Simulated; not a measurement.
# Ti on the In site in InP: how the atoms around it move

Ti on the In site in InP, a crystal with space group F4̄3m: charge state +1, in a supercell of 64 atoms. The atoms were relaxed with r²SCAN.

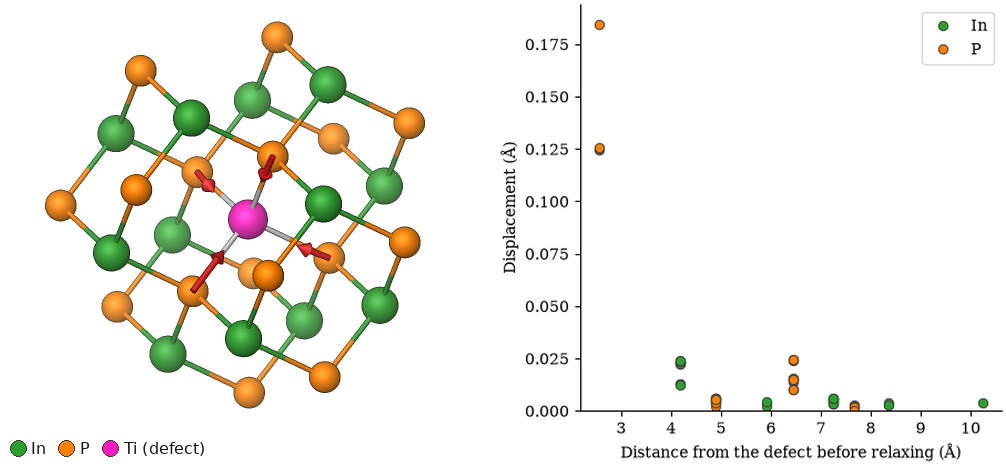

Left: the surroundings of the defect before relaxing, with arrows 8 times as long as the displacements. Right: how far each other atom moves.

The nearest neighbours of the Ti atom are four P. Their distance from it shrinks from 2.56 to 2.42 Å on average. The largest displacement of another atom is 0.18 Å; beyond 5.9 Å, half the shortest distance between a defect and its periodic image, no atom moves by more than 0.03 Å.

Cost of the run (relaxation of atoms, r2SCAN, TiIn31P32, 64 atoms, charge +1, k-mesh 1×1×1, cutoff 500 eV): 5 min of wall time on 4 threads of Arm Neoverse V2, shared host.
